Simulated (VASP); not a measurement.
# A VASP study of VCrO4 (optB86b-vdW + U): structure first, properties next, part 2 of 8

How well does optB86b-vdW + U reproduce what experiment finds for VCrO4? The cell is relaxed first, and properties follow on it. The start is a cell from a database of measured crystal structures.

VASP 6.6.1; optB86b-vdW, DFT+U (Cr d 4 eV, V d 5 eV), spin-polarised from a ferromagnetic start; plane waves and PAW (V_sv, Cr_pv, O).

So far: Set-up; Full relaxation (optB86b-vdW + U).

### 2. Full relaxation (optB86b-vdW + U) (continued)

Parts of OUTCAR (step 2):

```text
ion  position               nearest neighbor table
   1  0.645  0.355  0.250-   5 1.63   8 1.63   9 1.71  12 1.71
   2  0.355  0.645  0.750-   6 1.63   7 1.63  10 1.71  11 1.71
   3  0.000  0.000  0.000-   5 1.98   7 1.98   9 2.05  10 2.05  11 2.05  12 2.05   4 2.99   4 2.99

  LATTYP: Found a base centered orthorhombic cell.
 ALAT       =     5.5680000000
 B/A-ratio  =     1.4741379310
 C/A-ratio  =     1.0734554598

 Subroutine GETGRP returns: Found  8 space group operations
 (whereof  4 operations were pure point group operations)

The static configuration has the point symmetry C_2h.
 The point group associated with its full space group is D_2h.

 Found     21 irreducible k-points:

   k-points           NKPTS =     21   k-points in BZ     NKDIM =     21   number of bands    NBANDS=     73

   dimension x,y,z NGX =    40 NGY =   40 NGZ =   48
   dimension x,y,z NGXF=    80 NGYF=   80 NGZF=   96

   ENCUT  =  520.0 eV  38.22 Ry    6.18 a.u.   9.22  9.22 11.11*2*pi/ulx,y,z

   NELECT =      98.0000    total number of electrons

 k-points in reciprocal lattice and weights: Automatic mesh
   0.00000000  0.00000000  0.00000000       0.016
   0.25000000  0.00000000  0.00000000       0.062
   0.50000000  0.00000000  0.00000000       0.031
   0.25000000  0.25000000  0.00000000       0.031
   0.50000000  0.25000000  0.00000000       0.062
  -0.25000000  0.25000000  0.00000000       0.031
   0.50000000  0.50000000  0.00000000       0.016
   0.00000000  0.00000000  0.25000000       0.031
   0.25000000  0.00000000  0.25000000       0.125
[...]
-0.25000000  0.25000000  0.50000000       0.031
   0.50000000  0.50000000  0.50000000       0.016

atom =   1  type =  1  l = 2

 onsite density matrix

spin component  1

  0.3266 -0.0000 -0.0000  0.0000 -0.0000
 -0.0000  0.4517 -0.0000 -0.0000 -0.0000
 -0.0000 -0.0000  0.3032 -0.0000 -0.0731
  0.0000 -0.0000 -0.0000  0.2513  0.0000
 -0.0000 -0.0000 -0.0731  0.0000  0.2951

spin component  2

  0.3000 -0.0000 -0.0000  0.0000  0.0000
 -0.0000  0.4226 -0.0000  0.0000 -0.0000
 -0.0000 -0.0000  0.3018 -0.0000 -0.0661
  0.0000  0.0000 -0.0000  0.2073 -0.0000
  0.0000 -0.0000 -0.0661 -0.0000  0.2470

 occupancies and eigenvectors

  o =  0.2028  v =  0.0000  0.0000  0.0000  0.0000  0.0000  0.0000 -0.0000  0.5553  0.0000  0.8316      0.0000  0.0000  0.0000  0.0000  0.0000  0.0000  0.0000  0.0000  0.0000  0.0000
  o =  0.2073  v =  0.0000  0.0000  0.0000  0.0000  0.0000  0.0000 -0.0000  0.0000 -1.0000  0.0000      0.0000  0.0000  0.0000  0.0000  0.0000  0.0000  0.0000  0.0000  0.0000  0.0000
  o =  0.2259  v =  0.0000 -0.0000  0.6874 -0.0000  0.7263  0.0000  0.0000  0.0000  0.0000  0.0000      0.0000  0.0000  0.0000  0.0000  0.0000  0.0000  0.0000  0.0000  0.0000  0.0000
  o =  0.2513  v =  0.0000 -0.0000 -0.0000  1.0000 -0.0000  0.0000  0.0000  0.0000  0.0000  0.0000      0.0000  0.0000  0.0000  0.0000  0.0000  0.0000  0.0000  0.0000  0.0000  0.0000
  o =  0.3000  v =  0.0000  0.0000  0.0000  0.0000  0.0000  1.0000  0.0000  0.0000  0.0000  0.0000      0.0000  0.0000  0.0000  0.0000  0.0000  0.0000  0.0000  0.0000  0.0000  0.0000
  o =  0.3266  v =  1.0000  0.0000  0.0000  0.0000  0.0000  0.0000  0.0000  0.0000  0.0000  0.0000      0.0000  0.0000  0.0000  0.0000  0.0000  0.0000  0.0000  0.0000  0.0000  0.0000
  o =  0.3459  v =  0.0000  0.0000  0.0000  0.0000  0.0000  0.0000  0.0000  0.8316  0.0000 -0.5553      0.0000  0.0000  0.0000  0.0000  0.0000  0.0000  0.0000  0.0000  0.0000  0.0000
  o =  0.3724  v =  0.0000 -0.0000 -0.7263 -0.0000  0.6874  0.0000  0.0000  0.0000  0.0000  0.0000      0.0000  0.0000  0.0000  0.0000  0.0000  0.0000  0.0000  0.0000  0.0000  0.0000
  o =  0.4226  v =  0.0000  0.0000  0.0000  0.0000  0.0000  0.0000 -1.0000 -0.0000  0.0000 -0.0000      0.0000  0.0000  0.0000  0.0000  0.0000  0.0000  0.0000  0.0000  0.0000  0.0000
  o =  0.4517  v =  0.0000 -1.0000 -0.0000  0.0000 -0.0000  0.0000  0.0000  0.0000  0.0000  0.0000      0.0000  0.0000  0.0000  0.0000  0.0000  0.0000  0.0000  0.0000  0.0000  0.0000

atom =   2  type =  1  l = 2

 onsite density matrix

spin component  1

spin component  2

  0.3000 -0.0000 -0.0000  0.0000  0.0000
 -0.0000  0.4226 -0.0000  0.0000  0.0000
 -0.0000 -0.0000  0.3018 -0.0000 -0.0661
  0.0000  0.0000 -0.0000  0.2073 -0.0000
  0.0000  0.0000 -0.0661 -0.0000  0.2470

 occupancies and eigenvectors

  o =  0.2028  v =  0.0000  0.0000  0.0000  0.0000  0.0000  0.0000  0.0000  0.5553  0.0000  0.8316      0.0000  0.0000  0.0000  0.0000  0.0000  0.0000  0.0000  0.0000  0.0000  0.0000
  o =  0.2073  v =  0.0000  0.0000  0.0000  0.0000  0.0000  0.0000 -0.0000  0.0000 -1.0000  0.0000      0.0000  0.0000  0.0000  0.0000  0.0000  0.0000  0.0000  0.0000  0.0000  0.0000
  o =  0.2259  v =  0.0000 -0.0000  0.6874 -0.0000  0.7263  0.0000  0.0000  0.0000  0.0000  0.0000      0.0000  0.0000  0.0000  0.0000  0.0000  0.0000  0.0000  0.0000  0.0000  0.0000
  o =  0.2513  v =  0.0000  0.0000  0.0000  1.0000 -0.0000  0.0000  0.0000  0.0000  0.0000  0.0000      0.0000  0.0000  0.0000  0.0000  0.0000  0.0000  0.0000  0.0000  0.0000  0.0000
  o =  0.3000  v =  0.0000  0.0000  0.0000  0.0000  0.0000  1.0000  0.0000  0.0000  0.0000  0.0000      0.0000  0.0000  0.0000  0.0000  0.0000  0.0000  0.0000  0.0000  0.0000  0.0000
  o =  0.3266  v =  1.0000  0.0000  0.0000  0.0000  0.0000  0.0000  0.0000  0.0000  0.0000  0.0000      0.0000  0.0000  0.0000  0.0000  0.0000  0.0000  0.0000  0.0000  0.0000  0.0000
  o =  0.3459  v =  0.0000  0.0000  0.0000  0.0000  0.0000  0.0000  0.0000  0.8316  0.0000 -0.5553      0.0000  0.0000  0.0000  0.0000  0.0000  0.0000  0.0000  0.0000  0.0000  0.0000
  o =  0.3724  v =  0.0000  0.0000 -0.7263  0.0000  0.6874  0.0000  0.0000  0.0000  0.0000  0.0000      0.0000  0.0000  0.0000  0.0000  0.0000  0.0000  0.0000  0.0000  0.0000  0.0000
  o =  0.4226  v =  0.0000  0.0000  0.0000  0.0000  0.0000  0.0000 -1.0000  0.0000  0.0000  0.0000      0.0000  0.0000  0.0000  0.0000  0.0000  0.0000  0.0000  0.0000  0.0000  0.0000
  o =  0.4517  v =  0.0000 -1.0000 -0.0000  0.0000  0.0000  0.0000  0.0000  0.0000  0.0000  0.0000      0.0000  0.0000  0.0000  0.0000  0.0000  0.0000  0.0000  0.0000  0.0000  0.0000

atom =   3  type =  2  l = 2

 onsite density matrix

spin component  1

  0.9313  0.0000  0.0000  0.0890  0.0000
  0.0000  0.9180  0.0678  0.0000  0.1126
  0.0000  0.0678  0.7736  0.0000 -0.2822
  0.0890  0.0000  0.0000  0.2925  0.0000
  0.0000  0.1126 -0.2822  0.0000  0.4944

spin component  2

  0.0486  0.0000  0.0000 -0.0206  0.0000
  0.0000  0.0561 -0.0201  0.0000 -0.0252
  0.0000 -0.0201  0.0857  0.0000  0.0711
 -0.0206  0.0000  0.0000  0.1909  0.0000
[...]
o =  0.1938  v =  0.0000  0.0000  0.0000  0.0000  0.0000 -0.1402  0.0000  0.0000 -0.9901  0.0000      0.0000  0.0000  0.0000  0.0000  0.0000  0.0000  0.0000  0.0000  0.0000  0.0000
  o =  0.2012  v =  0.0000  0.0000  0.0000  0.0000  0.0000  0.0000 -0.2163 -0.5389  0.0000 -0.8141      0.0000  0.0000  0.0000  0.0000  0.0000  0.0000  0.0000  0.0000  0.0000  0.0000
  o =  0.2803  v = -0.1355  0.0000  0.0000 -0.9908  0.0000  0.0000  0.0000  0.0000  0.0000  0.0000      0.0000  0.0000  0.0000  0.0000  0.0000  0.0000  0.0000  0.0000  0.0000  0.0000
  o =  0.2916  v =  0.0000 -0.2053 -0.5158  0.0000 -0.8317  0.0000  0.0000  0.0000  0.0000  0.0000      0.0000  0.0000  0.0000  0.0000  0.0000  0.0000  0.0000  0.0000  0.0000  0.0000
  o =  0.9434  v = -0.9908  0.0000  0.0000  0.1355  0.0000  0.0000  0.0000  0.0000  0.0000  0.0000      0.0000  0.0000  0.0000  0.0000  0.0000  0.0000  0.0000  0.0000  0.0000  0.0000
  o =  0.9448  v =  0.0000 -0.8981  0.4369  0.0000 -0.0493  0.0000  0.0000  0.0000  0.0000  0.0000      0.0000  0.0000  0.0000  0.0000  0.0000  0.0000  0.0000  0.0000  0.0000  0.0000
  o =  0.9496  v =  0.0000 -0.3888 -0.7369  0.0000  0.5530  0.0000  0.0000  0.0000  0.0000  0.0000      0.0000  0.0000  0.0000  0.0000  0.0000  0.0000  0.0000  0.0000  0.0000  0.0000

 average (electrostatic) potential at core
       1 -78.8106       2 -78.8106       3 -73.2525       4 -73.2525       5 -71.6773
       6 -71.6773       7 -71.6773       8 -71.6773       9 -71.6064      10 -71.6064
      11 -71.6064      12 -71.6064

 E-fermi :   2.8899

 spin component 1
 k-point     1 :       0.0000    0.0000    0.0000
  band No.  band energies     occupation
    ...
     48       1.4992      1.00000
     49       1.5178      1.00000
     50       1.6566      1.00000
     51       1.8458      1.00000
     52       2.4289      1.00000
     53       4.7955      0.00000
     54       5.2497      0.00000
     55       5.4662      0.00000
     56       5.6561      0.00000
     57       6.0963      0.00000
    ...

 k-point     2 :       0.2500    0.0000    0.0000
  band No.  band energies     occupation
    ...
     48       1.5405      1.00000
     49       1.7273      1.00000
     50       1.7537      1.00000
     51       2.1687      1.00000
     52       2.3438      1.00000
     53       4.8792      0.00000
     54       5.4303      0.00000
     55       5.6124      0.00000
     56       5.7461      0.00000
     57       5.8405      0.00000
    ...

 k-point     3 :       0.5000    0.0000    0.0000
  band No.  band energies     occupation
    ...
     48       1.5963      1.00000
     49       1.7407      1.00000
     50       1.7492      1.00000
     51       2.0498      1.00000
     52       2.6024      1.00000
     53       4.9485      0.00000
     54       5.5855      0.00000
     55       5.9066      0.00000
     56       5.9475      0.00000
     57       5.9795      0.00000
    ...

 k-point     4 :       0.2500    0.2500    0.0000
  band No.  band energies     occupation
    ...
     48       1.5911      1.00000
     49       1.5946      1.00000
     50       1.8983      1.00000
     51       2.0063      1.00000
     52       2.5927      1.00000
     53       4.9585      0.00000
     54       5.5149      0.00000
     55       5.7583      0.00000
     56       5.9816      0.00000
     57       6.0198      0.00000
    ...

 k-point     5 :       0.5000    0.2500    0.0000
  band No.  band energies     occupation
    ...
     48       1.5123      1.00000
     49       1.7588      1.00000
     50       1.9360      1.00000
     51       2.2887      1.00000
     52       2.4608      1.00000
     53       5.0945      0.00000
     54       5.4514      0.00000
     55       5.6230      0.00000
     56       5.7003      0.00000
     57       6.0055      0.00000
    ...

 k-point     6 :      -0.2500    0.2500    0.0000
  band No.  band energies     occupation
    ...
     48       1.6271      1.00000
     49       1.7969      1.00000
     50       1.9368      1.00000
     51       1.9984      1.00000
     52       2.5502      1.00000
     53       5.0322      0.00000
     54       5.1980      0.00000
     55       5.4602      0.00000
     56       5.8739      0.00000
     57       5.9634      0.00000
    ...

Total vdW correction in eV:     18.8362208

  Total       -0.0712582      0.0341229     -0.0054685      0.0000000     -0.0000000      0.0000000
  in kB       -0.7997795      0.3829852     -0.0613765      0.0000000     -0.0000000      0.0000000
  external PRESSURE =      -0.1593903 kB  Pullay stress =       0.0000000 kB

  energy-cutoff  :      520.00
  volume of cell :      142.75
      direct lattice vectors                 reciprocal lattice vectors
     2.823005534 -4.142735886 -0.000000000     0.177116195 -0.120693188  0.000000000
     2.823005534  4.142735886  0.000000000     0.177116195  0.120693188 -0.000000000
     0.000000000  0.000000000  6.103038644     0.000000000 -0.000000000  0.163852805

 POSITION                                       TOTAL-FORCE (eV/Angst)
 -----------------------------------------------------------------------------------
      2.82301     -1.17039      1.52576         0.000000      0.008879      0.000000
      2.82301      1.17039      4.57728         0.000000     -0.008879     -0.000000
      0.00000      0.00000      6.10304         0.000000      0.000000      0.000000
      0.00000      0.00000      3.05152        -0.000000      0.000000      0.000000
      2.82301     -2.16480      0.16472         0.000000     -0.002058      0.000126
      2.82301      2.16480      3.21624         0.000000      0.002058      0.000126
      2.82301      2.16480      5.93831         0.000000      0.002058     -0.000126
      2.82301     -2.16480      2.88680         0.000000     -0.002058     -0.000126
      4.32873     -0.15638      1.52576        -0.005175      0.007996      0.000000
      1.31728      0.15638      4.57728         0.005175     -0.007996     -0.000000
      4.32873      0.15638      4.57728        -0.005175     -0.007996     -0.000000
      1.31728     -0.15638      1.52576         0.005175      0.007996      0.000000
 -----------------------------------------------------------------------------------
    total drift:                               -0.000000     -0.000000     -0.000000

  FREE ENERGIE OF THE ION-ELECTRON SYSTEM (eV)
  ---------------------------------------------------
  free  energy   TOTEN  =       -63.8871308771 eV

  energy  without entropy=      -63.8871308771  energy(sigma->0) =      -63.88713088

Total vdW correction in eV:     18.8362388

 reached required accuracy - stopping structural energy minimisation

 total charge
# of ion       s       p       d       tot
------------------------------------------
    1        2.394   6.412   3.061  11.867
    2        2.394   6.412   3.061  11.867
    3        0.277   6.320   3.910  10.507
    4        0.277   6.320   3.910  10.507
    5        1.584   3.431   0.000   5.015
    6        1.584   3.431   0.000   5.015
    7        1.584   3.431   0.000   5.015
    8        1.584   3.431   0.000   5.015
    9        1.561   3.484   0.000   5.045
   10        1.561   3.484   0.000   5.045
   11        1.561   3.484   0.000   5.045
   12        1.561   3.484   0.000   5.045
--------------------------------------------------
tot         17.921  53.122  13.944  84.986

 magnetization (x)
# of ion       s       p       d       tot
------------------------------------------
    1        0.004   0.002   0.149   0.154
    2        0.004   0.002   0.149   0.154
    3        0.015   0.024   2.875   2.915
    4        0.015   0.024   2.875   2.915
    5       -0.002  -0.044   0.000  -0.046
    6       -0.002  -0.044   0.000  -0.046
    7       -0.002  -0.044   0.000  -0.046
    8       -0.002  -0.044   0.000  -0.046
    9       -0.003  -0.032   0.000  -0.035
   10       -0.003  -0.032   0.000  -0.035
   11       -0.003  -0.032   0.000  -0.035
   12       -0.003  -0.032   0.000  -0.035
--------------------------------------------------
tot          0.019  -0.253   6.048   5.815

[... 6 further parts left out ...]
```

CONTCAR:

```
VCrO4
   1.00000000000000
     2.8230055340155102   -4.1427358862442860   -0.0000000000000000
     2.8230055340155102    4.1427358862442860    0.0000000000000000
     0.0000000000000000    0.0000000000000000    6.1030386435196089
  V               Cr              O
     2     2     8
Direct
     0.6412579368397991    0.3587420631602011    0.2500000000000000
     0.3587420631602011    0.6412579368397991    0.7500000000000000
     0.0000000000000000    0.0000000000000000    1.0000000000000000
     0.0000000000000000    0.0000000000000000    0.5000000000000000
     0.7612762713613110    0.2387237286386890    0.0269905369053548
     0.2387237286386890    0.7612762713613110    0.5269905369053546
     0.2387237286386890    0.7612762713613110    0.9730094630946454
     0.7612762713613110    0.2387237286386890    0.4730094630946450
     0.7855612089155637    0.7478143722973719    0.2500000000000000
     0.2144387910844364    0.2521856277026282    0.7500000000000000
     0.7478143722973719    0.7855612089155637    0.7500000000000000
     0.2521856277026282    0.2144387910844364    0.2500000000000000
```

The magnetic state follows from one typed start and may not be the lowest. The gap is read on the k-mesh alone, so it is an upper bound where the band edges lie off the mesh. The PAW data sets were made with PBE, which is usual practice but a small mismatch for other functionals. The run keeps the 8 symmetry operations of its start, so it cannot find a distortion of lower symmetry.

Step by step (22 of 37):

```csv
step,energy less that of the first step (eV),largest force (eV/Å),pressure (GPa),volume (Å³)
1,0.0000,3.7570,14.62,136.58
3,-0.9433,0.6831,-2.42,143.44
4,-0.9463,0.5877,-1.77,143.10
6,-0.9327,1.7817,1.83,141.44
8,-1.0026,0.2219,0.35,141.76
10,-1.0100,0.0652,0.55,142.01
11,-1.0123,0.0820,0.75,142.22
13,-1.0158,0.1054,-0.28,143.06
15,-1.0170,0.0729,-0.24,143.19
16,-1.0177,0.0351,-0.01,143.01
18,-1.0180,0.0352,-0.01,142.98
20,-1.0183,0.0161,-0.06,142.98
22,-1.0183,0.0458,-0.01,142.94
23,-1.0183,0.0364,0.02,142.95
25,-1.0183,0.0336,-0.05,142.95
27,-1.0184,0.0291,0.02,142.92
28,-1.0185,0.0204,0.08,142.85
30,-1.0185,0.0336,0.14,142.78
32,-1.0186,0.0263,0.03,142.79
34,-1.0187,0.0292,-0.06,142.80
35,-1.0187,0.0132,-0.02,142.77
37,-1.0187,0.0095,-0.02,142.75
```

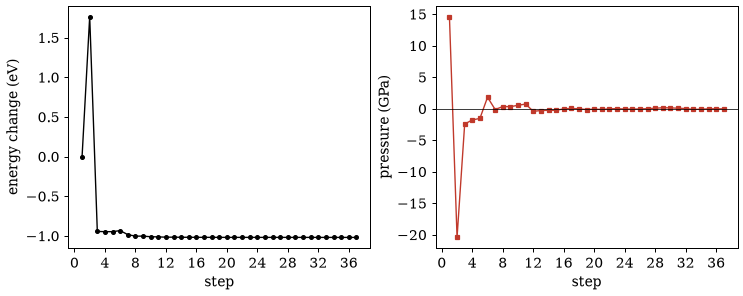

Energy and pressure along the relaxation.

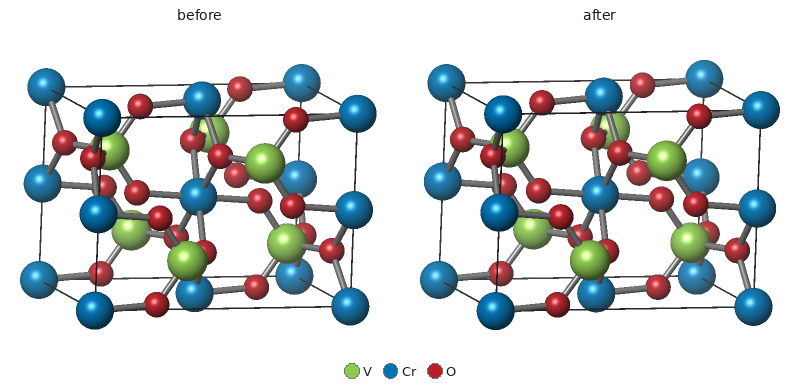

The structure before and after the relaxation, drawn at the same scale.

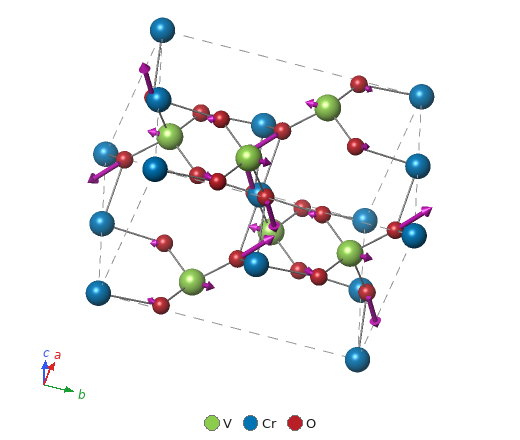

Displacements in the relaxation, exaggerated, measured against the changing cell; the longest in the cell stands for 0.10 Å. Some periodic images of atoms are drawn too.

```csv
"conventional cell, symmetrised",before,after,change
a (Å),5.568,5.646,+1.4 %
b (Å),8.208,8.285,+0.9 %
c (Å),5.977,6.103,+2.1 %
volume (Å³/atom),11.38,11.90,+4.5 %
```

The atoms that moved most (Å, as changes of fractional coordinates times the final cell):

```csv
atom,dx,dy,dz,length
O12,-0.089,0.051,0.000,0.102
O10,-0.089,-0.051,0.000,0.102
O9,0.089,0.051,0.000,0.102
O11,0.089,-0.051,0.000,0.102
V1,0.000,0.031,0.000,0.031
V2,0.000,-0.031,0.000,0.031
O5,0.000,-0.019,0.006,0.020
O6,0.000,0.019,0.006,0.020
```

Final coordinates:

```cif
data_structure
_symmetry_space_group_name_H-M 'P 1'
_symmetry_Int_Tables_number 1
_cell_length_a 5.0131
_cell_length_b 5.0131
_cell_length_c 6.1030
_cell_angle_alpha 90.000
_cell_angle_beta 90.000
_cell_angle_gamma 111.456
_cell_volume 142.75
loop_
_atom_site_label
_atom_site_type_symbol
_atom_site_fract_x
_atom_site_fract_y
_atom_site_fract_z
_atom_site_occupancy
V1 V 0.64126 0.35874 0.25000 1
V2 V 0.35874 0.64126 0.75000 1
Cr3 Cr 0.00000 0.00000 0.00000 1
Cr4 Cr 0.00000 0.00000 0.50000 1
O5 O 0.76128 0.23872 0.02699 1
O6 O 0.23872 0.76128 0.52699 1
O7 O 0.23872 0.76128 0.97301 1
O8 O 0.76128 0.23872 0.47301 1
O9 O 0.78556 0.74781 0.25000 1
O10 O 0.21444 0.25219 0.75000 1
O11 O 0.74781 0.78556 0.75000 1
O12 O 0.25219 0.21444 0.25000 1
```

A gap read on the k-mesh alone can miss the band edges.

Numbers from this step:

```yaml
electrons: 98
bands: 73
irreducible_k_points: 21
symmetry_operations: 8
free_energy_toten: -63.8871 eV
fermi_energy: 2.890 eV
pressure: -0.01594 GPa
moment_of_the_cell_from_the_last_line_of_the_log: 6 μB
metallic: no
valence_top_at_k: 0.5, 0.5, 0
conduction_bottom_at_k: 0, 0, 0
least_direct_gap_at_k: 0.5, 0, 0
scf_cycles_over_all_ionic_steps: 261
gap_on_the_k_mesh: 2.121 eV
least_direct_gap_on_the_k_mesh: 2.346 eV
```

Spin moment in the PAW sphere by atom:

```csv
atom,spin moment in the PAW sphere (μB)
V1,0.15
V2,0.15
Cr3,2.92
Cr4,2.92
O5,-0.05
O6,-0.05
O7,-0.05
O8,-0.05
O9,-0.04
O10,-0.04
O11,-0.04
O12,-0.04
```

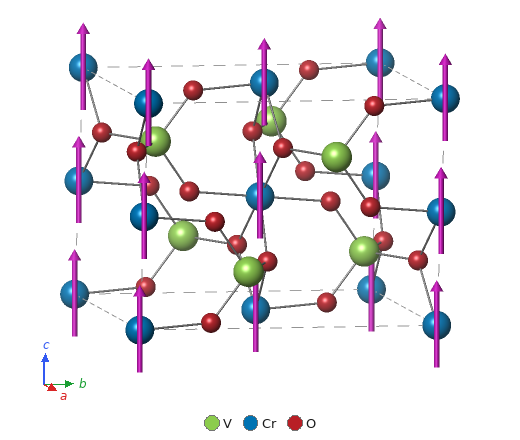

Spin moment in the PAW sphere as arrows, the longest 2.92 μB. Up and down stand for the sign. Arrows give size and sign along the axis of quantisation, drawn up and down the page. Some periodic images of atoms are drawn too.

It ends with a largest force of 0.010 eV/Å and a pressure of -0.02 GPa. The volume lies +4.5 % from that of the database's start.

Measured cost of this study's runs, whether or not they are used above (VASP, optB86b-vdW+U, spin-polarised, VCrO4, 12 atoms, cutoff 520 eV), all on 8 MPI ranks of AMD EPYC 7R43 (Zen 3), shared host:

| run | k-mesh | wall time |
| --- | --- | --- |
| cell relaxation | 4×4×4 | 90 min |
| cell relaxation | 4×4×3 | 2.3 min |
| SCF | 4×4×3 | 84 s |
| SCF and bands | 4×4×3 | 7.2 min |
| SCF and DOS | 6×6×5 | 5.7 min |
| finite displacements | 4×4×3 | 58 min |

(Continued in part 3 of 8.)

[Lines on the potential files, build, host, timing and source positions are cut from VASP's logs without a mark.]

[Logs are printed without paths, hosts, clocks, repeated set-up lines and the standing remarks that a program may print on its own settings, such as how far it seeks lower states.]

[Hosts, paths, dates, database ids (printed as entryN), source tags and the programs' standing remarks are cut or masked in the printed files.]

[A measured line is paired with the nearest computed mode of its activity, which favours agreement.]

[In band tables of VASP the shares of atoms and orbitals are scaled to a sum of 1 inside the atoms' spheres.]
